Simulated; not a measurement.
# Ga_Al (0) in a 72-atom cell of AlN (P6_3mc), part 2 of 2

How does the lattice of AlN (P6_3mc) respond to Ga_Al at charge 0, and which states lie at the filling edge? The model is a cell of 72 host atoms with 1 Al taken out and 1 Ga put in.

Plane-wave PAW DFT, r2SCAN and HSE06; relaxation and single points of a defect supercell.

So far: Set-up; Relaxing the atoms, r2SCAN.

**3. Geometry, HSE06**

Level of this step: plane-wave PAW DFT, HSE06; relaxation of all atoms of a supercell; PAW set soft_1.

A change of functional changes the forces, most of all where a carrier localises, so the structure is relaxed again under HSE06.

File q0.hrelax/input.yaml:

```yaml
crystal:
  checkpoint: "../q0.relax.run"
  host: checkpoint
basis:
  ecutwfc: 420
  xc_grid: 2
hamiltonian:
  xc: hse06
  pseudopotentials: { kind: paw, paw: { folder: soft_1 } }
kpoints:
  mp_grid: { grid: [1, 1, 1], shift: [0.25, 0.25, 0.25] }
scf:
  occupations: { method: fixed }
  max_iter: 60
output:
  forces: true
  charged_corrections:
    epsilon: [4.49, 4.49, 4.72]
    static_epsilon: [8.15, 8.15, 9.65]
    defect_position: [0.444444, 0.555556, 0.499602]
relax:
  f_tol: 0.03
  max_steps: 40
  escape_saddle: false
checkpoint:
  write: "../q0.hrelax.run"
  compress: false
  write_wavefunctions: true
  write_every: 100000
```

The run is started by

```
$ dft run input.yaml --threads 8 --pin off --max-ram 18841MiB --backend cpu --events-out ev --progress --plain --runs-dir out
```

Numbers of over 12 decimals in the logs are rounded to 6 here.

Log:

```text
[...]
Warning: kpoints.mp_grid.shift: disabling space-group detection — at a shift other than 0 and half a step a hybrid functional's run that is held to the crystal's symmetry can end above its lowest state, and by default nothing tells of it, so the full k-mesh [...]
crystal.checkpoint: the structure is that of <dir>, a `relax` run, at its step 5: its result, under r2scan at a charge of 0 e; 72 atoms read, 0 with a starting moment; this deck's functional is hse06; no density is read with it (checkpoint.read); [...]
exact exchange: scf.exx.singularity resolves to wigner_seitz, which cuts the screened interaction at the faces of the exchange supercell's Wigner-Seitz cell, so that each pair interacts once, at the shortest of its separations (the periodic images that this [...]
[...]
davidson cushion auto → on  (no smearing: the cushion is to keep the highest requested band from converging to the state above it; pin scf.eigensolver.cushion to override)
Crystal: 72 atoms, lattice volume = 748.907 Å³
Basis set: ecut = 420 eV, 14685 PW (Γ), exchange–correlation on 128×128×144 points (8 copies of the dense FFT grid, shifted against one another)
Bands: 221, of which v1, the nominal top of the filled ones, is band 149 counted from 1 (148 counted from 0)
Symmetry: 1 space group operations
k-points: 1
[...]
SCF iter   1: F=—  HF=-36569.015380 eV  |F-HF|=—  |Δ(HF+E_count)|=         —  Δρ=1.40e-1  dr2=1.75e2  ethr=1.00e-1  ⟨swp⟩=5.0  Hψ=844  notcnv=0
[...]
SCF iter  12: F=-36517.560762 eV  HF=-36517.560762 eV  |F-HF|=5.76e-9  |Δ(HF+E_count)|=   3.12e-8  Δρ=1.00e-6  dr2=9.98e-9  ethr=7.57e-11  ⟨swp⟩=5.0  Hψ=574  notcnv=0
SCF 1 converged in 12 iterations: F = -36517.560762 eV  dr2 = 9.98e-9
[...]
Exchange kernel: α = 0.2500, screened, ω = 0.2079 Å⁻¹, Wigner–Seitz truncation, v(0) = 858.6100 eV·Å³, q-mesh 1×1×1, nearest image of the exchange supercell L = 9.32 Å, pair-density grid 45×45×48, without the augmentation charges, whose exchange is taken in [...]
Frozen-core exchange: fock
[...]
SCF iter   7: F=-36534.694955 eV  HF=-36534.694960 eV  |F-HF|=5.11e-6  |Δ(HF+E_count)|=   1.69e-5  Δρ=1.86e-5  dr2=5.49e-6  ethr=2.27e-8  ⟨swp⟩=3.0  Hψ=539  notcnv=0
SCF 2 stopped early in 7 iterations: F = -36534.694955 eV  dr2 = 5.49e-6
  Residual-converged pass: ⟨swp⟩=3.0  Hψ=564  notcnv=0  max |occ|·‖R‖ = 3.6e-6 eV (tolerance 6.7e-6 eV)  dr2=5.51e-6  dr2_onsite=6.50e-7  max |Δocc| = 0.0e0
hybrid outer 1: dexx = +1.062e-1 eV, tail = 6.94e-5 eV
SCF iter   1: F=—  HF=-36534.694252 eV  |F-HF|=—  |Δ(HF+E_count)|=         —  Δρ=1.64e-5  dr2=1.65e-6  ethr=1.16e-7  ⟨swp⟩=4.0  Hψ=569  notcnv=0
[...]
SCF iter   3: F=-36534.694253 eV  HF=-36534.694253 eV  |F-HF|=1.51e-8  |Δ(HF+E_count)|=   3.63e-8  Δρ=3.24e-6  dr2=3.68e-8  ethr=4.29e-11  ⟨swp⟩=4.0  Hψ=619  notcnv=0
SCF 3 converged in 3 iterations: F = -36534.694253 eV  dr2 = 3.68e-8
[...]
hybrid outer 2: dexx = +6.108e-7 eV, tail = 9.42e-8 eV, Δε = 9.23e-4 eV (about 4.20e-5 eV left of the loop's levels), ΔF = 2.08e-3 eV/Å (tail 3.39e-4)
relax step   1: F+E_penalty+E_count = -36534.69425262 eV  Δ(F+E_penalty+E_count) = +0.000e0 eV  max|allowed force component| = 1.787e-2 eV/Å  Δτ_max = 0.0000 Å  (22 SCF iters, accepted)
hybrid SCF converged: 2 outer / 10 inner (+12 warm-up), last move |dexx| = 6.11e-7 eV, tail = 9.42e-8 eV
Stability not checked: this state was not tested for a lower state beside it, because the functional holds exact exchange (a hybrid, or Hartree-Fock), whose exchange loop this test does not read (fock_operator; see scf.lower_state_search)
Free energy (F): -36534.694253 eV
[...]
Internal energy: -36534.694253 eV  (E = F + TS)
E sigma→0 (E₀):  -36534.694253 eV
Fermi energy:    6.113944 eV
[...]
--- Forces (eV/Å), atoms counted from 1 ---
  atom   1  Al    -0.00181494    -0.00106719    -0.00670924
  atom   2  Al    -0.01119927    -0.00177238    -0.00813267
  [... 6 atoms left out ...]
  atom   9  Al    -0.01074828    -0.00562488    -0.00612181
  [... 1 atom left out ...]
  atom  11  N      0.00604610     0.00639615     0.01251477
  [... 21 atoms left out ...]
  atom  33  Al     0.01106479    -0.00666915    -0.00801278
  atom  34  Ga     0.00560065    -0.00078354    -0.01786698
  atom  35  N     -0.01281757     0.00538421     0.01409927
  atom  36  N     -0.00017889     0.00001009     0.01095319
  atom  37  Al    -0.00557519     0.00367484    -0.00028789
  [... 2 atoms left out ...]
  atom  40  N      0.00012542    -0.00054657     0.00153255
  atom  41  Al     0.00000469     0.01310483    -0.01055017
  [... 1 atom left out ...]
  atom  43  N     -0.00294943    -0.01131911     0.01582615
  [... 29 atoms left out ...]
  max |Σ_I F_I| component: 6.28e-5 eV/Å
--- Band table (eV) ---
[...]
guard bands above this table: 21 of the run's 221 bands. The solve was not asked for them (output.publish_guard_bands: true or output.eigenvalues: true publishes all)
--- Relaxed structure (1 steps of the walk, 1 accepted, 0 SCFs on fresh bases) ---
  F+E_penalty+E_count = -36534.69425262 eV   max|allowed force component| = 1.787e-2 eV/Å
  atoms:
    - { symbol: Al, position: [0.222191, 0.111673, 0.249979] }
    - { symbol: Al, position: [0.110347, 0.222012, 0.500129] }
    [... 6 atoms left out ...]
    - { symbol: Al, position: [0.221627, 0.444699, 0.248940] }
    [... 1 atom left out ...]
    - { symbol: N, position: [0.216534, 0.442308, 0.438935] }
    [... 21 atoms left out ...]
    - { symbol: Al, position: [0.555756, 0.444806, 0.248992] }
    - { symbol: Ga, position: [0.444210, 0.556331, 0.500735] }
    - { symbol: N, position: [0.557901, 0.442685, 0.438926] }
    - { symbol: N, position: [0.444560, 0.556008, 0.190727] }
    - { symbol: Al, position: [0.555970, 0.444584, 0.751294] }
    [... 2 atoms left out ...]
    - { symbol: N, position: [0.444544, 0.555994, 0.696394] }
    - { symbol: Al, position: [0.555863, 0.778931, 0.248964] }
    [... 1 atom left out ...]
    - { symbol: N, position: [0.558253, 0.784033, 0.438926] }
    [... 29 atoms left out ...]
```

Run time: 84 s. Hardware: 8 threads of Arm Neoverse V2, shared host; peak memory 2.1 GiB; 11 min of CPU time.

No atom moved by 0.005 Å in the relaxation.

The largest force component ends at 0.0179 eV/Å, within the tolerance of 0.03 eV/Å.

**4. Levels and charges at this geometry**

Exact exchange opens the gap and lessens the self-interaction that spreads bound carriers; this run is a single point that starts from the saved hybrid relaxation. This run also reports how far each state near the gap is spread.

File q0.hyb/input.yaml:

```yaml
crystal:
  checkpoint: "../q0.hrelax.run"
  host: checkpoint
basis:
  ecutwfc: 420
  xc_grid: 2
hamiltonian:
  xc: hse06
  pseudopotentials: { kind: paw, paw: { folder: soft_1 } }
kpoints:
  mp_grid: { grid: [1, 1, 1], shift: [0.25, 0.25, 0.25] }
scf:
  occupations: { method: fixed }
  max_iter: 60
output:
  forces: true
  charged_corrections:
    epsilon: [4.49, 4.49, 4.72]
    static_epsilon: [8.15, 8.15, 9.65]
    defect_position: [0.444444, 0.555556, 0.499602]
  eigenvalues: true
  eigenstates: { localisation: true }
  populations: true
checkpoint:
  read: "../q0.hrelax.run"
  write: "../q0.hyb.run"
  compress: false
  write_wavefunctions: false
  write_every: 100000
```

Log:

```text
[...]
Crystal: 72 atoms, lattice volume = 748.907 Å³
Basis set: ecut = 420 eV, 14685 PW (Γ), exchange–correlation on 128×128×144 points (8 copies of the dense FFT grid, shifted against one another)
Bands: 221, of which v1, the nominal top of the filled ones, is band 149 counted from 1 (148 counted from 0)
Symmetry: 1 space group operations
k-points: 1
[...]
Stability of the state it starts from, as read at its close in the unpolarized treatment: not read, because the functional holds exact exchange (a hybrid, or Hartree-Fock), whose exchange loop this test does not read (fock_operator)
[...]
Frozen-core exchange: fock
[...]
SCF iter   2: F=-36534.694253 eV  HF=-36534.694253 eV  |F-HF|=5.97e-9  |Δ(HF+E_count)|=   1.58e-8  Δρ=1.66e-6  dr2=6.11e-9  ethr=7.66e-12  ⟨swp⟩=3.0  Hψ=652  notcnv=0
SCF 1 converged in 2 iterations: F = -36534.694253 eV  dr2 = 6.11e-9
[...]
atom  33  Al     0.01106020    -0.00663484    -0.00801616
  atom  34  Ga     0.00561373    -0.00077798    -0.01787808
  atom  35  N     -0.01280259     0.00541455     0.01411516
  atom  36  N     -0.00017686     0.00001687     0.01097029
  atom  37  Al    -0.00552610     0.00367663    -0.00029396
  [... 2 atoms left out ...]
  atom  40  N      0.00011568    -0.00052025     0.00155813
  atom  41  Al    -0.00004341     0.01306065    -0.01061789
  [... 1 atom left out ...]
  atom  43  N     -0.00296140    -0.01137950     0.01587906
  [... 29 atoms left out ...]
  max |Σ_I F_I| component: 1.10e-5 eV/Å
--- Band table (eV) ---
[...]
--- Löwdin populations: 72 sites ---
  site symbol       q [e]
     0     Al      1.8861
     1     Al      1.8846
  [... 6 atoms left out ...]
     8     Al      1.8828
  [... 1 atom left out ...]
    10      N      5.9939
  [... 21 atoms left out ...]
    32     Al      1.8830
    33     Ga     12.1653
    34      N      5.9944
    35      N      6.0460
    36     Al      1.8831
  [... 2 atoms left out ...]
    39      N      5.9966
    40     Al      1.8827
  [... 1 atom left out ...]
    42      N      5.9940
  [... 29 atoms left out ...]
  spilling = 0.007909 (of n_electrons = 298.000000)
[key lines of the parts left out:]
Free energy (F): -36534.694253 eV
Fermi energy:    6.113927 eV
```

The job ended after 58 s (8 threads; peak memory 2.1 GiB).

Under HSE06 at one point at (¼, ¼, ¼) the largest force component on this structure is 0.02 eV/Å.

From eigenstates.tsv, first k-point; energies on the run's zero. The participation number counts the atoms that a state is spread over, of 72; bands count from 0.

```
spin  band  energy (eV)  occupation  participation  largest share on  share
both   143        5.736        2.00           42.7               N35   0.05
both   144        5.751        2.00           42.4               N11   0.05
both   145        5.933        2.00           44.7               N59   0.04
both   146        5.960        2.00           39.6               N35   0.05
both   147        5.979        2.00           36.1               N40   0.05
both   148        6.114        2.00           42.8               N40   0.05
both   149       12.945        0.00           67.5              Ga34   0.03
both   150       12.984        0.00           69.4              Al22   0.02
both   151       13.166        0.00           66.4              Ga34   0.03
both   152       13.253        0.00           67.8              Al22   0.02
both   153       13.300        0.00           66.2              Al57   0.03
```

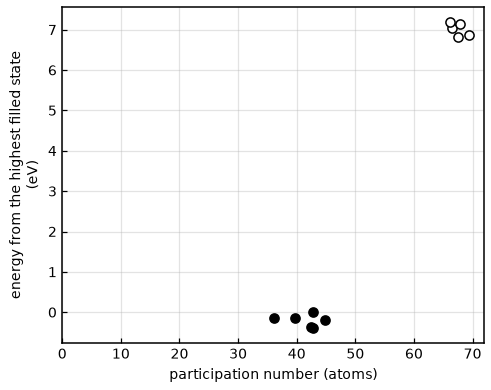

States next to the filling edge at the first k-point: energy against spread. Filled marks are occupied, open marks empty.

Under HSE06 at one point at (¼, ¼, ¼), the highest filled state is spread over 43 of 72 atoms, and the lowest empty one, 6.83 eV above it, is spread over 68 of 72 atoms.

Löwdin populations of the atoms near the centre, and their excess over far atoms of the same element, which can also hold differences between inequivalent host sites (the log counts sites from 0):

| atom | distance from the centre (Å) | electrons | excess |
| --- | --- | --- | --- |
| Ga34 | 0.01 | 12.165 | - |
| N35 | 1.92 | 5.994 | -0.053 |
| N11 | 1.94 | 5.994 | -0.054 |
| N43 | 1.94 | 5.994 | -0.054 |
| N40 | 1.96 | 5.997 | -0.051 |
| Al33 | 3.07 | 1.883 | -0.003 |
| N36 | 3.08 | 6.046 | -0.002 |
| Al9 | 3.08 | 1.883 | -0.003 |

**5. Outcome**

| Quantity | Value |
| --- | --- |
| charge | 0 |
| total moment | none, the run has no spin polarisation |
| energy gained in the first finished relaxation of this state as set up | 2.39 eV, from the randomly displaced start |
| largest displacement from the ideal sites (r2SCAN) | 0.06 Å |
| neighbours of Ga34 (r2SCAN) | N 1.94, N 1.94, N 1.94, N 1.95, Al 3.08, Al 3.08, Al 3.08, Al 3.08, Al 3.08, Al 3.09, N 3.09, Al 3.11, Al 3.11, Al 3.11 Å |
| move of Ga34 off its site | 0.01 Å |
| highest filled state at the first k-point | spread over 43 of 72 atoms |
| lowest empty state at the first k-point | 6.83 eV above it, spread over 68 of 72 atoms |

What this shows: At charge 0 the cell relaxes by 2.39 eV from its start (a figure that depends in part on that start) in its first finished relaxation; after the last one (r2SCAN) atoms stand up to 0.06 Å from the ideal sites; at the first k-point the highest filled state is spread over 43 of 72 atoms and the lowest empty one lies 6.83 eV above it. The energy fell by 2.387 eV from the randomly displaced start; against the sites as typed, N40 ends farthest off, by 0.06 Å, once the mean shift is taken out. The forces under HSE06 were under the tolerance (0.03 eV/Å) from the start, so no atom moved. Limits: one k-point off the zone centre stands for the whole zone.

[Logs are printed without paths, hosts, clocks, repeated set-up lines and the standing remarks that a program may print on its own settings, such as how far it seeks lower states.]

[Hosts, paths, dates, database ids (printed as entryN), source tags and the programs' standing remarks are cut or masked in the printed files.]

[A defect's name tells the site on which it was built; relaxed atoms can leave that site.]

[For some hosts the program warned that the k-mesh of the response run may be too coarse for force constants and the static dielectric constant; such warnings are not shown here.]
